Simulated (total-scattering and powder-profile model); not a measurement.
# The size of a Sc₂BC₂ particle from small-angle scattering

A sphere 3 nm across, with 1210 atoms, was cut from crystalline Sc₂BC₂, and its scattering of X-rays was summed over all pairs of atoms. It lies in vacuum.

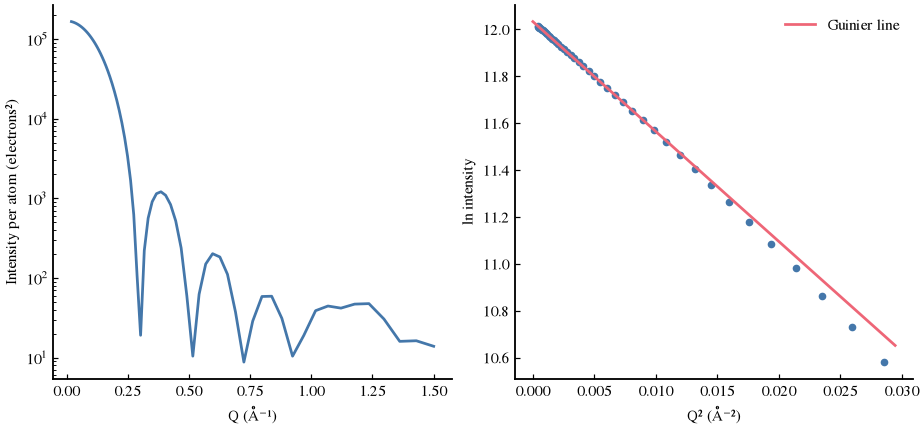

At small Q the intensity follows exp(−Q²R_g²/3). The slope of ln I against Q² is −46.9 Å², so R_g = √(3 × 46.9) = 11.9 Å; the atoms' positions give 11.7 Å. For a smooth sphere R_g = √(3/5) R, 11.6 Å for the radius of 15 Å. The first minimum, at 0.30 Å⁻¹, tells the size too: a sphere has it where QR = 4.49, so R = 14.9 Å.

Unless a measurement is named, the values are calculated.
